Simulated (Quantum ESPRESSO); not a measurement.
# Cr3Te4: spin-resolved density of states, part 2 of 2

Wanted: the exchange-split electronic structure of Cr3Te4.

Quantum ESPRESSO 7.5; LDA with U = 3.5 eV on Cr d (ortho-atomic projectors); plane waves with GBRV 1.5 LDA potentials, no spin-orbit coupling.

So far: The starting structure; The magnetic state.

### Step 3. Projected density of states

Level of this step: LDA with U = 3.5 eV on Cr d (ortho-atomic projectors); plane waves with GBRV 1.5 LDA potentials, no spin-orbit coupling, projections on orthogonalised atomic orbitals (Quantum ESPRESSO).

Contents of projwfc.in:

```
&PROJWFC
  prefix = 'pwscf'
  outdir = './tmp'
  filpdos = 'pdos'
  ngauss = 0
  degauss = 0.01
  DeltaE = 0.05
  Emin = -1.03
  Emax = 12.97
/
```

On the command line:

```bash
$ OMP_NUM_THREADS=1 mpirun -n 4 projwfc.x -nk 4 -in projwfc.in > projwfc.out
```

The log of the run:

```text
[banner, memory and clock lines left out]
Program PROJWFC v.7.5 starts

     [... lines left out ...]
     IMPORTANT: XC functional enforced from input :
     Exchange-correlation= PZ
                           (   1   1   0   0   0   0   0)
     Any further DFT definition will be discarded
     Please, verify this is what you really want

     G-vector sticks info

     Check: negative core charge=   -0.000001

     negative rho (up, down):  0.000E+00 1.013E-02

     Gaussian broadening (read from input): ngauss,degauss=   0    0.010000

     Calling projwave ....

  Problem Sizes
  natomwfc =           46
  nbnd     =           53
  nkstot   =          136
  npwx     =         5092
  nkb      =          106

     Atomic states used for projection
     (read from pseudopotential files):

     state #   1: atom   1 (Cr ), wfc  1 (l=0 m= 1)
     state #   2: atom   1 (Cr ), wfc  2 (l=1 m= 1)
     state #   3: atom   1 (Cr ), wfc  2 (l=1 m= 2)
     state #   4: atom   1 (Cr ), wfc  2 (l=1 m= 3)
     state #   5: atom   1 (Cr ), wfc  3 (l=0 m= 1)
     state #   6: atom   1 (Cr ), wfc  4 (l=2 m= 1)
     state #   7: atom   1 (Cr ), wfc  4 (l=2 m= 2)
     state #   8: atom   1 (Cr ), wfc  4 (l=2 m= 3)
     state #   9: atom   1 (Cr ), wfc  4 (l=2 m= 4)
     state #  10: atom   1 (Cr ), wfc  4 (l=2 m= 5)
     state #  11: atom   2 (Cr ), wfc  1 (l=0 m= 1)
     state #  12: atom   2 (Cr ), wfc  2 (l=1 m= 1)
     state #  13: atom   2 (Cr ), wfc  2 (l=1 m= 2)
     state #  14: atom   2 (Cr ), wfc  2 (l=1 m= 3)
     state #  15: atom   2 (Cr ), wfc  3 (l=0 m= 1)
     state #  16: atom   2 (Cr ), wfc  4 (l=2 m= 1)
     state #  17: atom   2 (Cr ), wfc  4 (l=2 m= 2)
     state #  18: atom   2 (Cr ), wfc  4 (l=2 m= 3)
     state #  19: atom   2 (Cr ), wfc  4 (l=2 m= 4)
     state #  20: atom   2 (Cr ), wfc  4 (l=2 m= 5)
     state #  21: atom   3 (Cr ), wfc  1 (l=0 m= 1)
     state #  22: atom   3 (Cr ), wfc  2 (l=1 m= 1)
     state #  23: atom   3 (Cr ), wfc  2 (l=1 m= 2)
     state #  24: atom   3 (Cr ), wfc  2 (l=1 m= 3)
     state #  25: atom   3 (Cr ), wfc  3 (l=0 m= 1)
     state #  26: atom   3 (Cr ), wfc  4 (l=2 m= 1)
     state #  27: atom   3 (Cr ), wfc  4 (l=2 m= 2)
     state #  28: atom   3 (Cr ), wfc  4 (l=2 m= 3)
     state #  29: atom   3 (Cr ), wfc  4 (l=2 m= 4)
     state #  30: atom   3 (Cr ), wfc  4 (l=2 m= 5)
     state #  31: atom   4 (Te ), wfc  1 (l=0 m= 1)
     state #  32: atom   4 (Te ), wfc  2 (l=1 m= 1)
     state #  33: atom   4 (Te ), wfc  2 (l=1 m= 2)
     state #  34: atom   4 (Te ), wfc  2 (l=1 m= 3)
     state #  35: atom   5 (Te ), wfc  1 (l=0 m= 1)
     state #  36: atom   5 (Te ), wfc  2 (l=1 m= 1)
     state #  37: atom   5 (Te ), wfc  2 (l=1 m= 2)
     state #  38: atom   5 (Te ), wfc  2 (l=1 m= 3)
     state #  39: atom   6 (Te ), wfc  1 (l=0 m= 1)
     state #  40: atom   6 (Te ), wfc  2 (l=1 m= 1)
     state #  41: atom   6 (Te ), wfc  2 (l=1 m= 2)
     state #  42: atom   6 (Te ), wfc  2 (l=1 m= 3)
     state #  43: atom   7 (Te ), wfc  1 (l=0 m= 1)
     state #  44: atom   7 (Te ), wfc  2 (l=1 m= 1)
     state #  45: atom   7 (Te ), wfc  2 (l=1 m= 2)
     state #  46: atom   7 (Te ), wfc  2 (l=1 m= 3)

 [... projections of the bands left out ...]

Lowdin Charges:

     Atom #   1: total charge =  13.1500, s =  2.5376, p =  5.9963, d =  4.6161,
                 spin up      =   8.6233, s =  1.2926,
                 spin up      =   8.6233, p =  2.9985, pz=  0.9995, px=  0.9995, py=  0.9995,
                 spin up      =   8.6233, d =  4.3321, dz2=  0.7573, dxz=  0.9446, dyz=  0.9452, dx2-y2=  0.9634, dxy=  0.7217,
                 spin down    =   4.5267, s =  1.2451,
                 spin down    =   4.5267, p =  2.9977, pz=  0.9992, px=  0.9993, py=  0.9992,
                 spin down    =   4.5267, d =  0.2839, dz2=  0.1023, dxz=  0.0306, dyz=  0.0234, dx2-y2=  0.0245, dxy=  0.1031,
                 polarization =   4.0966, s =  0.0475, p =  0.0008, d =  4.0482,
     Atom #   2: total charge =  13.1365, s =  2.5621, p =  5.9967, d =  4.5777,
                 spin up      =   8.5427, s =  1.3116,
                 spin up      =   8.5427, p =  2.9987, pz=  0.9996, px=  0.9996, py=  0.9995,
                 spin up      =   8.5427, d =  4.2324, dz2=  0.9425, dxz=  0.8302, dyz=  0.7367, dx2-y2=  0.8178, dxy=  0.9053,
                 spin down    =   4.5938, s =  1.2504,
                 spin down    =   4.5938, p =  2.9980, pz=  0.9993, px=  0.9994, py=  0.9993,
                 spin down    =   4.5938, d =  0.3453, dz2=  0.0297, dxz=  0.0777, dyz=  0.1112, dx2-y2=  0.0809, dxy=  0.0459,
                 polarization =   3.9490, s =  0.0612, p =  0.0007, d =  3.8870,
     Atom #   3: total charge =  13.1365, s =  2.5621, p =  5.9967, d =  4.5777,
                 spin up      =   8.5427, s =  1.3116,
                 spin up      =   8.5427, p =  2.9987, pz=  0.9996, px=  0.9996, py=  0.9995,
                 spin up      =   8.5427, d =  4.2324, dz2=  0.9425, dxz=  0.8302, dyz=  0.7367, dx2-y2=  0.8178, dxy=  0.9053,
                 spin down    =   4.5938, s =  1.2504,
                 spin down    =   4.5938, p =  2.9980, pz=  0.9993, px=  0.9994, py=  0.9993,
                 spin down    =   4.5938, d =  0.3453, dz2=  0.0297, dxz=  0.0777, dyz=  0.1112, dx2-y2=  0.0809, dxy=  0.0459,
                 polarization =   3.9490, s =  0.0612, p =  0.0007, d =  3.8870,
     Atom #   4: total charge =   6.5395, s =  1.8953, p =  4.6442, d =  0.0000,
                 spin up      =   3.0301, s =  0.9486,
                 spin up      =   3.0301, p =  2.0815, pz=  0.7125, px=  0.6863, py=  0.6828,
                 spin up      =   3.0301, d =  0.0000, dz2=  0.0000, dxz=  0.0000, dyz=  0.0000, dx2-y2=  0.0000, dxy=  0.0000,
                 spin down    =   3.5094, s =  0.9467,
                 spin down    =   3.5094, p =  2.5627, pz=  0.8712, px=  0.8501, py=  0.8414,
                 spin down    =   3.5094, d =  0.0000, dz2=  0.0000, dxz=  0.0000, dyz=  0.0000, dx2-y2=  0.0000, dxy=  0.0000,
                 polarization =  -0.4793, s =  0.0019, p = -0.4812, d =  0.0000,
     Atom #   5: total charge =   6.5395, s =  1.8953, p =  4.6442, d =  0.0000,
                 spin up      =   3.0301, s =  0.9486,
                 spin up      =   3.0301, p =  2.0815, pz=  0.7125, px=  0.6863, py=  0.6828,
                 spin up      =   3.0301, d =  0.0000, dz2=  0.0000, dxz=  0.0000, dyz=  0.0000, dx2-y2=  0.0000, dxy=  0.0000,
                 spin down    =   3.5094, s =  0.9467,
                 spin down    =   3.5094, p =  2.5627, pz=  0.8712, px=  0.8501, py=  0.8414,
                 spin down    =   3.5094, d =  0.0000, dz2=  0.0000, dxz=  0.0000, dyz=  0.0000, dx2-y2=  0.0000, dxy=  0.0000,
                 polarization =  -0.4793, s =  0.0019, p = -0.4812, d =  0.0000,
     Atom #   6: total charge =   6.4494, s =  1.8961, p =  4.5534, d =  0.0000,
                 spin up      =   2.9344, s =  0.9490,
                 spin up      =   2.9344, p =  1.9854, pz=  0.6608, px=  0.6594, py=  0.6652,
                 spin up      =   2.9344, d =  0.0000, dz2=  0.0000, dxz=  0.0000, dyz=  0.0000, dx2-y2=  0.0000, dxy=  0.0000,
                 spin down    =   3.5151, s =  0.9471,
                 spin down    =   3.5151, p =  2.5679, pz=  0.8399, px=  0.8635, py=  0.8645,
                 spin down    =   3.5151, d =  0.0000, dz2=  0.0000, dxz=  0.0000, dyz=  0.0000, dx2-y2=  0.0000, dxy=  0.0000,
                 polarization =  -0.5807, s =  0.0018, p = -0.5825, d =  0.0000,
     Atom #   7: total charge =   6.4494, s =  1.8961, p =  4.5534, d =  0.0000,
                 spin up      =   2.9344, s =  0.9490,
                 spin up      =   2.9344, p =  1.9854, pz=  0.6608, px=  0.6594, py=  0.6652,
                 spin up      =   2.9344, d =  0.0000, dz2=  0.0000, dxz=  0.0000, dyz=  0.0000, dx2-y2=  0.0000, dxy=  0.0000,
                 spin down    =   3.5151, s =  0.9471,
                 spin down    =   3.5151, p =  2.5679, pz=  0.8399, px=  0.8635, py=  0.8645,
                 spin down    =   3.5151, d =  0.0000, dz2=  0.0000, dxz=  0.0000, dyz=  0.0000, dx2-y2=  0.0000, dxy=  0.0000,
                 polarization =  -0.5807, s =  0.0018, p = -0.5825, d =  0.0000,
     Spilling Parameter:   0.0091
```

It took 3.8 s on 4 MPI ranks of Intel Xeon Platinum 8488C (Sapphire Rapids), shared host; peak memory 0.41 GiB; 15 s of CPU time.

The density of states has structure finer than the step of the table below, so its rows give means over 1 eV, whole bins alone (the curve runs from -9.00 to 5.05 eV). Peaks (eV: height): up -2.4: 9.61, 0.7: 3.25; down -4.0: 2.61, -1.3: 4.51, 3.9: 7.54; Cr1 d up -2.4: 2.62, -1.5: 1.04; Cr1 d down 2.9: 1.39, 4.0: 1.72; Cr2 d up -2.4: 2.74.

Gaussian broadening of 0.136 eV on the SCF mesh. Density of states against energy, zero at the Fermi level; means over each step; 7 of 10 lines; values in states/eV/cell:

```tsv
energy (eV)	up	down	Cr1 d up	Cr1 d down	Cr2 d up	Cr2 d down	Te4 p up
-7	0	0	0	0	0	0	0
-6	0.127	1.1e-4	0.00513	0	0.00589	0	0.0301
-5	2.13	1.05	0.126	0.00699	0.139	0.00845	0.409
-4	3.40	2.24	0.470	0.0257	0.494	0.0223	0.406
-3	6.97	2.04	1.41	0.0243	1.59	0.0318	0.536
-2	5.90	3.48	1.56	0.119	1.47	0.116	0.257
-1	2.62	2.79	0.540	0.0822	0.391	0.138	0.293
0	1.89	0.404	0.358	0.0121	0.238	0.0112	0.216
1	2.77	0.0305	0.256	0.00610	0.385	0.00458	0.339
2	1.18	1.17	0.127	0.236	0.136	0.263	0.188
3	0.380	5.11	0.00396	1.12	0.00450	1.31	0.0175
4	1.29	6.68	0.0150	1.58	0.0123	1.82	0.0679
```

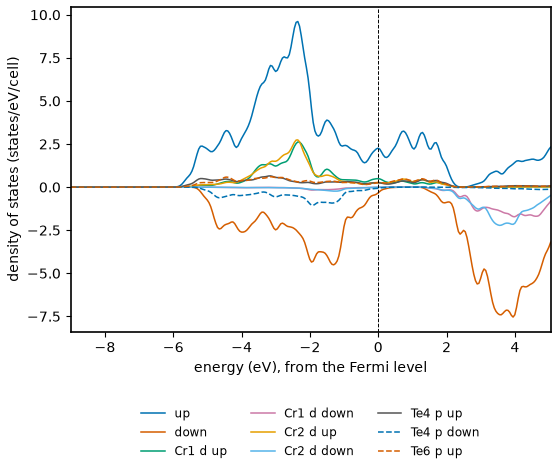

Density of states against energy. Down spins are drawn negative.

### Step 4. Summary of results

| Property | Result |
| --- | --- |
| state | ferromagnetic |
| largest moment in a sphere | 3.68 μB |

**Reading.** The most distinct maxima of the density of states (up) lie at -2.35 and 0.75 eV, the highest at -2.35 eV. These are Kohn–Sham states without spin–orbit coupling, on the mesh of the self-consistent run.

[Logs and program files are shortened in this print: banners, set-up blocks, solver, clock and traceback lines can be left out without a mark of their own.]

[Logs are printed without paths, hosts, clocks, repeated set-up lines and the standing remarks that a program may print on its own settings, such as how far it seeks lower states.]

[Hosts, paths, dates, database ids (printed as entryN), source tags and the programs' standing remarks are cut or masked in the printed files.]

[Where a cell is said to come from a database of computed structures, the database is the Materials Project.]
